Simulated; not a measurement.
# How the atoms sit in NaCuO₂

NaCuO₂, monoclinic, space group C2/m (No. 12), with a = 6.270 Å, b = 2.707 Å, c = 5.965 Å and β = 121.3°. Cell and atoms were relaxed with LDA.

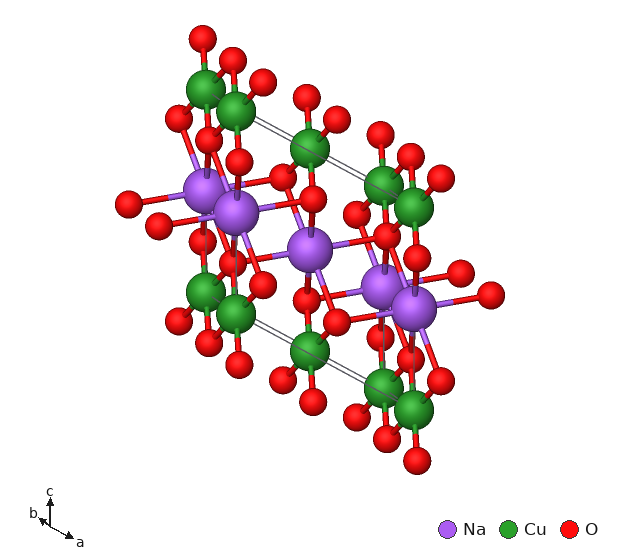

Atoms beyond the cell are drawn where they complete the neighbours of those inside.

## Read from the plot

1. How many O atoms surround each Na, and how far away?
2. By how many O atoms is Cu surrounded, and in which shape?
3. And seen from O: to which atoms is it bound?

## Answers

1. Six O, 2.31–2.33 Å away.
2. Four O, in a flat square, 1.81 Å away.
3. To two Cu and three Na.

The structure is taken as given: this run doesn't tell whether it is the form that the compound takes at room conditions.

Cost of the run (cell relaxation, LDA, NaCuO2, 4 atoms, k-mesh 11×11×5, cutoff 420 eV): 53 s of wall time on 1 thread of Intel Xeon Platinum 8488C (Sapphire Rapids), shared host.
